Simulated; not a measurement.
# NO+ (triplet): PBE0, B3LYP over a scan of the distance N1–O2, 6-31G, part 2 of 3

Gaussian basis; 6-31G, all electrons in the functionals. Earlier steps stand in the parts before.

**7. PBE0, 1.766 Å**

in.yaml reads:

```yaml
crystal:
  periodic: [false, false, false]
  atoms:
    - {symbol: N, position_ang: [0.000000, 0.000000, 0.000000]}
    - {symbol: O, position_ang: [0.000000, 0.000000, 1.766000]}
basis:
  gaussian: {orbitals: 6-31G}
total_charge: 1
magnetization: {spin_polarized: true, initial_magnetization: 2}
hamiltonian: {xc: {name: PBE0}}
output: {orbitals: {seedname: orbitals}}
```

The run is started by

```sh
> dft run in.yaml --threads 1 --pin off --events-out ev --progress --plain --max-ram 2393MiB
```

Output, cut to the lines that bear on the results:

```text
Functional definition: PBE0
  name "PBE0"
  cite "Adamo & Barone, J. Chem. Phys. 110, 6158 (1999) doi:10.1063/1.478522"
  cite "Perdew, Burke & Ernzerhof, Phys. Rev. Lett. 77, 3865 (1996) doi:10.1103/PhysRevLett.77.3865"
  parent pbe
[...]
207 factors; integrals over basis functions are off by at most 1.8e-4 eV
[...]
mean field -3511.97703635 eV, -129.0627755824 hartree, gradient 1.9e-5 eV, S^2 2.874451; 7 other end points of the search recorded, 0 dependent functions left out
reference -3511.97704383 eV, -129.0627758572 hartree; 8, 6 occupied and 10, 12 virtual orbitals, 207 factors
Total energy: -3511.97704383 eV, -129.0627758572 hartree
```

Wall time 1 s (1 thread of AMD EPYC 7B13, shared host).

From the report: ⟨S²⟩ of the determinant 2.874 (pure triplet: 2.00). The determinant of PBE0 (⟨S²⟩ 2.87) is far from a pure spin state, so its energy mixes those of several spin states; that is harmless only where they are near-degenerate.

From 1.268 Å: +99.4 kJ/mol.

The fields below are evaluated on a grid from the run's orbitals.

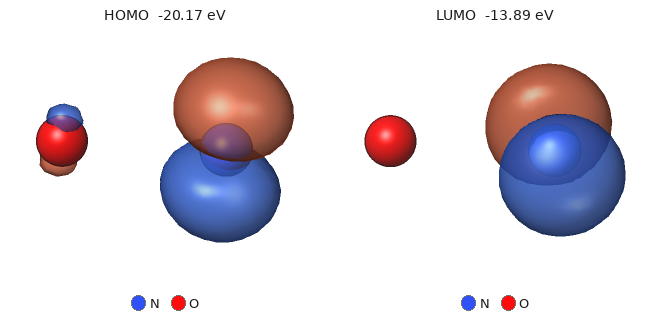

PBE0/6-31G orbitals (alpha spin) near the gap, drawn at the value that encloses 70 % of each; the two colours are the two signs.

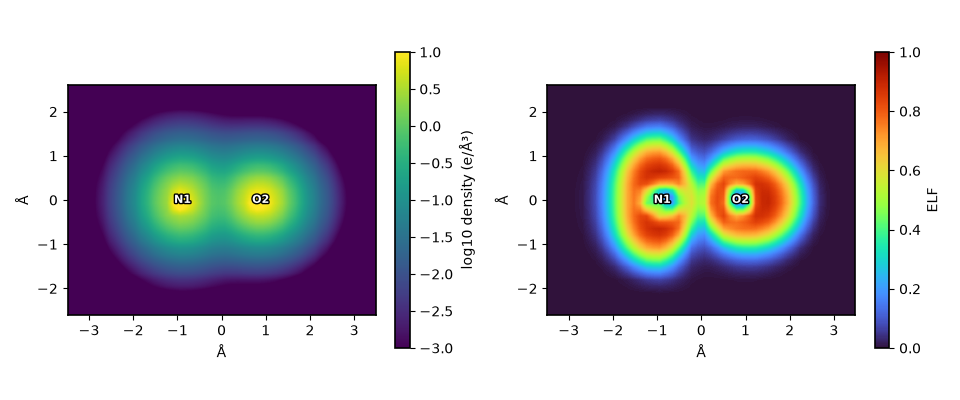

Density (left) and ELF (right) in a plane through or near 2 of the atoms.

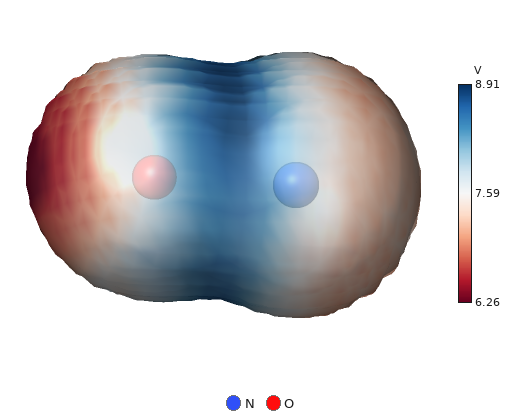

Electrostatic potential on the surface of density 0.002 e/bohr³; red is low, blue high. It runs from 6.26 to 8.91 V.

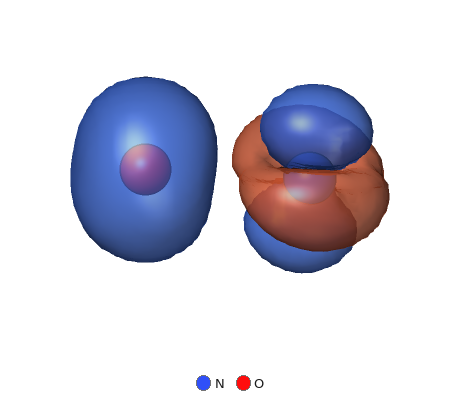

Spin density at ±0.1 e/Å³ (alpha excess blue, beta excess red).

**8. PBE0, 2.064 Å**

in.yaml reads:

```yaml
crystal:
  periodic: [false, false, false]
  atoms:
    - {symbol: N, position_ang: [0.000000, 0.000000, 0.000000]}
    - {symbol: O, position_ang: [0.000000, 0.000000, 2.064000]}
basis:
  gaussian: {orbitals: 6-31G}
total_charge: 1
magnetization: {spin_polarized: true, initial_magnetization: 2}
hamiltonian: {xc: {name: PBE0}}
output: {forces: true, orbitals: {seedname: orbitals}}
```

The command is unchanged.

Output, cut to the lines that bear on the results:

```text
Functional definition: PBE0
  name "PBE0"
  cite "Adamo & Barone, J. Chem. Phys. 110, 6158 (1999) doi:10.1063/1.478522"
  cite "Perdew, Burke & Ernzerhof, Phys. Rev. Lett. 77, 3865 (1996) doi:10.1103/PhysRevLett.77.3865"
  parent pbe
[...]
207 factors; integrals over basis functions are off by at most 2.0e-4 eV
[...]
mean field -3511.53028596 eV, -129.0463578083 hartree, gradient 2.2e-5 eV, S^2 3.204922; 12 other end points of the search recorded, 0 dependent functions left out
[...]
reference -3511.53029394 eV, -129.0463581014 hartree; 8, 6 occupied and 10, 12 virtual orbitals, 207 factors
Total energy: -3511.53029394 eV, -129.0463581014 hartree
Atom 0 at     0.000000     0.000000     0.000000 Å, force    -0.000000    -0.000000     1.348927 eV/Å
Atom 1 at     0.000000     0.000000     2.064000 Å, force     0.000000     0.000000    -1.348927 eV/Å
Dipole moment:     0.000000    -0.000000    -0.100629 e Å
```

It took 1.8 s on 1 thread of AMD EPYC 7B13, shared host.

From the report: ⟨S²⟩ of the determinant 3.205 (pure triplet: 2.00). The determinant of PBE0 (⟨S²⟩ 3.20) is far from a pure spin state, so its energy mixes those of several spin states; that is harmless only where they are near-degenerate.

From 1.268 Å: +142.5 kJ/mol.

**9. PBE0, 2.378 Å**

in.yaml reads:

```yaml
crystal:
  periodic: [false, false, false]
  atoms:
    - {symbol: N, position_ang: [0.000000, 0.000000, 0.000000]}
    - {symbol: O, position_ang: [0.000000, 0.000000, 2.378000]}
basis:
  gaussian: {orbitals: 6-31G}
total_charge: 1
magnetization: {spin_polarized: true, initial_magnetization: 2}
hamiltonian: {xc: {name: PBE0}}
output: {orbitals: {seedname: orbitals}}
```

The command is unchanged.

Output, cut to the lines that bear on the results:

```text
Functional definition: PBE0
  name "PBE0"
  cite "Adamo & Barone, J. Chem. Phys. 110, 6158 (1999) doi:10.1063/1.478522"
  cite "Perdew, Burke & Ernzerhof, Phys. Rev. Lett. 77, 3865 (1996) doi:10.1103/PhysRevLett.77.3865"
  parent pbe
[...]
207 factors; integrals over basis functions are off by at most 2.6e-4 eV
[...]
mean field -3511.14582045 eV, -129.0322289615 hartree, gradient 1.8e-5 eV, S^2 3.369526; 15 other end points of the search recorded, 0 dependent functions left out
reference -3511.14582868 eV, -129.0322292639 hartree; 8, 6 occupied and 10, 12 virtual orbitals, 207 factors
Total energy: -3511.14582868 eV, -129.0322292639 hartree
```

Wall time 2.5 s (1 thread of AMD EPYC 7B13, shared host).

From the report: ⟨S²⟩ of the determinant 3.370 (pure triplet: 2.00). The determinant of PBE0 (⟨S²⟩ 3.37) is far from a pure spin state, so its energy mixes those of several spin states; that is harmless only where they are near-degenerate.

From 1.268 Å: +179.6 kJ/mol.

**10. PBE0, 2.829 Å**

in.yaml, as its differences from that of step 9:

```diff
@@ -4,3 +4,3 @@
     - {symbol: N, position_ang: [0.000000, 0.000000, 0.000000]}
-    - {symbol: O, position_ang: [0.000000, 0.000000, 2.378000]}
+    - {symbol: O, position_ang: [0.000000, 0.000000, 2.829000]}
 basis:
```

Launched as before.

Output, cut to the lines that bear on the results:

```text
Functional definition: PBE0
  name "PBE0"
  cite "Adamo & Barone, J. Chem. Phys. 110, 6158 (1999) doi:10.1063/1.478522"
  cite "Perdew, Burke & Ernzerhof, Phys. Rev. Lett. 77, 3865 (1996) doi:10.1103/PhysRevLett.77.3865"
  parent pbe
[...]
209 factors; integrals over basis functions are off by at most 3.0e-4 eV
[...]
mean field -3510.76570429 eV, -129.0182599502 hartree, gradient 6.0e-6 eV, S^2 3.470600; 14 other end points of the search recorded, 0 dependent functions left out
reference -3510.76571303 eV, -129.0182602716 hartree; 8, 6 occupied and 10, 12 virtual orbitals, 209 factors
Total energy: -3510.76571303 eV, -129.0182602716 hartree
```

Wall time 2.8 s (1 thread of AMD EPYC 7B13, shared host).

From the report: ⟨S²⟩ of the determinant 3.471 (pure triplet: 2.00). The determinant of PBE0 (⟨S²⟩ 3.47) is far from a pure spin state, so its energy mixes those of several spin states; that is harmless only where they are near-degenerate.

From 1.268 Å: +216.3 kJ/mol.

**11. PBE0, 3.342 Å**

in.yaml, as its differences from that of step 10:

```diff
@@ -4,3 +4,3 @@
     - {symbol: N, position_ang: [0.000000, 0.000000, 0.000000]}
-    - {symbol: O, position_ang: [0.000000, 0.000000, 2.829000]}
+    - {symbol: O, position_ang: [0.000000, 0.000000, 3.342000]}
 basis:
```

Same command.

Output, cut to the lines that bear on the results:

```text
Functional definition: PBE0
  name "PBE0"
  cite "Adamo & Barone, J. Chem. Phys. 110, 6158 (1999) doi:10.1063/1.478522"
  cite "Perdew, Burke & Ernzerhof, Phys. Rev. Lett. 77, 3865 (1996) doi:10.1103/PhysRevLett.77.3865"
  parent pbe
[...]
207 factors; integrals over basis functions are off by at most 4.5e-4 eV
[...]
mean field -3510.57257175 eV, -129.0111624604 hartree, gradient 8.3e-7 eV, S^2 3.512036; 15 other end points of the search recorded, 0 dependent functions left out
reference -3510.57258101 eV, -129.0111628006 hartree; 8, 6 occupied and 10, 12 virtual orbitals, 207 factors
Total energy: -3510.57258101 eV, -129.0111628006 hartree
```

Wall time 3.7 s (1 thread of AMD EPYC 7B13, shared host).

From the report: ⟨S²⟩ of the determinant 3.512 (pure triplet: 2.00). The determinant of PBE0 (⟨S²⟩ 3.51) is far from a pure spin state, so its energy mixes those of several spin states; that is harmless only where they are near-degenerate.

From 1.268 Å: +234.9 kJ/mol.

**12. PBE0, 4.287 Å**

in.yaml reads:

```yaml
crystal:
  periodic: [false, false, false]
  atoms:
    - {symbol: N, position_ang: [0.000000, 0.000000, 0.000000]}
    - {symbol: O, position_ang: [0.000000, 0.000000, 4.287000]}
basis:
  gaussian: {orbitals: 6-31G}
total_charge: 1
magnetization: {spin_polarized: true, initial_magnetization: 2}
hamiltonian: {xc: {name: PBE0}}
output: {forces: true, orbitals: {seedname: orbitals}}
```

Same command.

Output, cut to the lines that bear on the results:

```text
Functional definition: PBE0
  name "PBE0"
  cite "Adamo & Barone, J. Chem. Phys. 110, 6158 (1999) doi:10.1063/1.478522"
  cite "Perdew, Burke & Ernzerhof, Phys. Rev. Lett. 77, 3865 (1996) doi:10.1103/PhysRevLett.77.3865"
  parent pbe
[...]
207 factors; integrals over basis functions are off by at most 1.0e-4 eV
[...]
mean field -3510.54689540 eV, -129.0102188720 hartree, gradient 9.7e-7 eV, S^2 3.530500; 25 other end points of the search recorded, 0 dependent functions left out
[...]
reference -3510.54690577 eV, -129.0102192528 hartree; 8, 6 occupied and 10, 12 virtual orbitals, 207 factors
Total energy: -3510.54690577 eV, -129.0102192528 hartree
Atom 0 at     0.000000     0.000000     0.000000 Å, force     0.000000    -0.000000    -0.065947 eV/Å
Atom 1 at     0.000000     0.000000     4.287000 Å, force    -0.000000     0.000000     0.065947 eV/Å
Dipole moment:    -0.000000     0.000000    -0.025044 e Å
```

It took 9 s on 1 thread of AMD EPYC 7B13, shared host.

From the report: ⟨S²⟩ of the determinant 3.531 (pure triplet: 2.00). The determinant of PBE0 (⟨S²⟩ 3.53) is far from a pure spin state, so its energy mixes those of several spin states; that is harmless only where they are near-degenerate.

From 1.268 Å: +237.4 kJ/mol.

Orbitals, density, ELF and potential are computed afterwards from the orbital file.

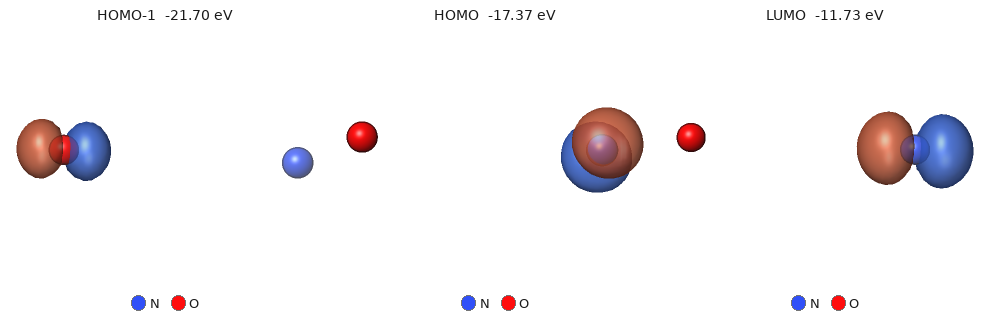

Frontier orbitals at PBE0/6-31G (alpha spin); each surface holds 70 % of the orbital's density, blue and red mark the sign.

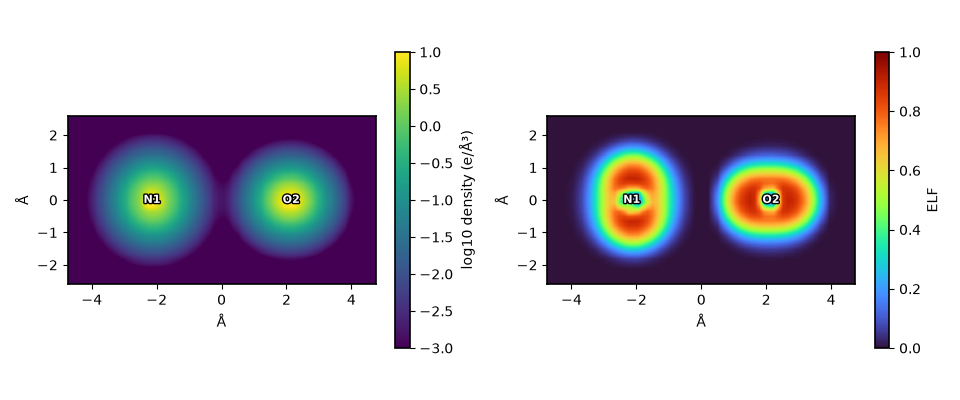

Density (left) and ELF (right) in a plane through or near 2 of the atoms.

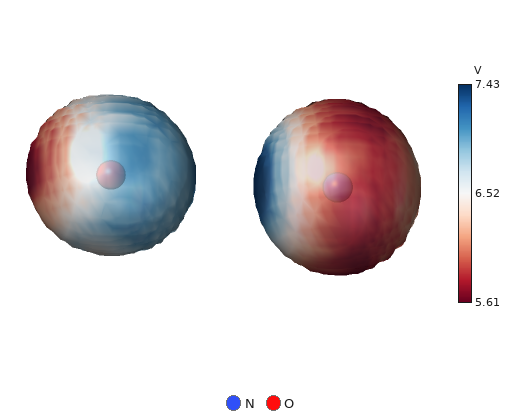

Electrostatic potential on the surface of density 0.002 e/bohr³; red is low, blue high. It runs from 5.61 to 7.43 V.

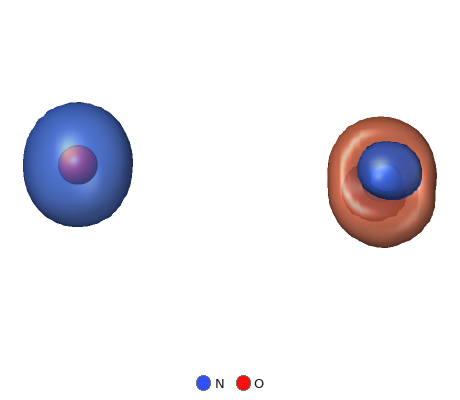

Spin density at ±0.2 e/Å³ (alpha excess blue, beta excess red).

**13. B3LYP, 1.016 Å**

in.yaml reads:

```yaml
crystal:
  periodic: [false, false, false]
  atoms:
    - {symbol: N, position_ang: [0.000000, 0.000000, 0.000000]}
    - {symbol: O, position_ang: [0.000000, 0.000000, 1.016000]}
basis:
  gaussian: {orbitals: 6-31G}
total_charge: 1
magnetization: {spin_polarized: true, initial_magnetization: 2}
hamiltonian: {xc: {name: B3LYP}}
```

Same command.

Output, cut to the lines that bear on the results:

```text
Functional definition: B3LYP
  name "B3LYP"
  cite "Stephens, Devlin, Chabalowski & Frisch, J. Phys. Chem. 98, 11623 (1994) doi:10.1021/j100096a001"
  cite "Becke, Phys. Rev. A 38, 3098 (1988) doi:10.1103/PhysRevA.38.3098"
  cite "Lee, Yang & Parr, Phys. Rev. B 37, 785 (1988) doi:10.1103/PhysRevB.37.785"
  cite "Vosko, Wilk & Nusair, Can. J. Phys. 58, 1200 (1980) doi:10.1139/p80-159"
[...]
212 factors; integrals over basis functions are off by at most 1.4e-4 eV
[...]
mean field -3514.26643794 eV, -129.1469095389 hartree, gradient 3.3e-5 eV, S^2 2.007562; 0 other end points of the search recorded, 0 dependent functions left out
reference -3514.26652645 eV, -129.1469127917 hartree; 8, 6 occupied and 10, 12 virtual orbitals, 212 factors
Total energy: -3514.26652645 eV, -129.1469127917 hartree
```

Run time: 0.27 s. Hardware: 1 thread of AMD EPYC 7B13, shared host.

From the report: ⟨S²⟩ of the determinant 2.008 (pure triplet: 2.00).

**14. B3LYP, 1.127 Å**

in.yaml, as its differences from that of step 13:

```diff
@@ -4,3 +4,3 @@
     - {symbol: N, position_ang: [0.000000, 0.000000, 0.000000]}
-    - {symbol: O, position_ang: [0.000000, 0.000000, 1.016000]}
+    - {symbol: O, position_ang: [0.000000, 0.000000, 1.127000]}
 basis:
```

Launched as before.

Output, cut to the lines that bear on the results:

```text
Functional definition: B3LYP
  name "B3LYP"
  cite "Stephens, Devlin, Chabalowski & Frisch, J. Phys. Chem. 98, 11623 (1994) doi:10.1021/j100096a001"
  cite "Becke, Phys. Rev. A 38, 3098 (1988) doi:10.1103/PhysRevA.38.3098"
  cite "Lee, Yang & Parr, Phys. Rev. B 37, 785 (1988) doi:10.1103/PhysRevB.37.785"
  cite "Vosko, Wilk & Nusair, Can. J. Phys. 58, 1200 (1980) doi:10.1139/p80-159"
[...]
212 factors; integrals over basis functions are off by at most 8.2e-5 eV
[...]
mean field -3516.16235174 eV, -129.2165830859 hartree, gradient 2.6e-5 eV, S^2 2.012025; 1 other end points of the search recorded, 0 dependent functions left out
reference -3516.16243928 eV, -129.2165863031 hartree; 8, 6 occupied and 10, 12 virtual orbitals, 212 factors
Total energy: -3516.16243928 eV, -129.2165863031 hartree
```

Wall time 0.33 s (1 thread of AMD EPYC 7B13, shared host).

From the report: ⟨S²⟩ of the determinant 2.012 (pure triplet: 2.00).

**15. B3LYP, 1.268 Å**

in.yaml, as its differences from that of step 14:

```diff
@@ -4,3 +4,3 @@
     - {symbol: N, position_ang: [0.000000, 0.000000, 0.000000]}
-    - {symbol: O, position_ang: [0.000000, 0.000000, 1.127000]}
+    - {symbol: O, position_ang: [0.000000, 0.000000, 1.267900]}
 basis:
```

The command is unchanged.

Output, cut to the lines that bear on the results:

```text
Functional definition: B3LYP
  name "B3LYP"
  cite "Stephens, Devlin, Chabalowski & Frisch, J. Phys. Chem. 98, 11623 (1994) doi:10.1021/j100096a001"
  cite "Becke, Phys. Rev. A 38, 3098 (1988) doi:10.1103/PhysRevA.38.3098"
  cite "Lee, Yang & Parr, Phys. Rev. B 37, 785 (1988) doi:10.1103/PhysRevB.37.785"
  cite "Vosko, Wilk & Nusair, Can. J. Phys. 58, 1200 (1980) doi:10.1139/p80-159"
[...]
212 factors; integrals over basis functions are off by at most 8.9e-5 eV
[...]
mean field -3516.76507192 eV, -129.2387326439 hartree, gradient 1.2e-5 eV, S^2 2.002462; 2 other end points of the search recorded, 0 dependent functions left out
reference -3516.76515941 eV, -129.2387358594 hartree; 8, 6 occupied and 10, 12 virtual orbitals, 212 factors
Total energy: -3516.76515941 eV, -129.2387358594 hartree
```

Wall time 0.88 s (1 thread of AMD EPYC 7B13, shared host).

From the report: ⟨S²⟩ of the determinant 2.002 (pure triplet: 2.00).

**16. B3LYP, 1.377 Å**

in.yaml, as its differences from that of step 15:

```diff
@@ -4,3 +4,3 @@
     - {symbol: N, position_ang: [0.000000, 0.000000, 0.000000]}
-    - {symbol: O, position_ang: [0.000000, 0.000000, 1.267900]}
+    - {symbol: O, position_ang: [0.000000, 0.000000, 1.377000]}
 basis:
```

The command is unchanged.

Output, cut to the lines that bear on the results:

```text
Functional definition: B3LYP
  name "B3LYP"
  cite "Stephens, Devlin, Chabalowski & Frisch, J. Phys. Chem. 98, 11623 (1994) doi:10.1021/j100096a001"
  cite "Becke, Phys. Rev. A 38, 3098 (1988) doi:10.1103/PhysRevA.38.3098"
  cite "Lee, Yang & Parr, Phys. Rev. B 37, 785 (1988) doi:10.1103/PhysRevB.37.785"
  cite "Vosko, Wilk & Nusair, Can. J. Phys. 58, 1200 (1980) doi:10.1139/p80-159"
[...]
210 factors; integrals over basis functions are off by at most 9.2e-5 eV
[...]
mean field -3516.86526550 eV, -129.2424146902 hartree, gradient 1.3e-5 eV, S^2 2.004236; 5 other end points of the search recorded, 0 dependent functions left out
reference -3516.86535237 eV, -129.2424178826 hartree; 8, 6 occupied and 10, 12 virtual orbitals, 210 factors
Total energy: -3516.86535237 eV, -129.2424178826 hartree
```

Wall time 0.79 s (1 thread of AMD EPYC 7B13, shared host).

From the report: ⟨S²⟩ of the determinant 2.004 (pure triplet: 2.00).

From 1.268 Å: -9.7 kJ/mol.

(Part 2 of 3 ends here.)
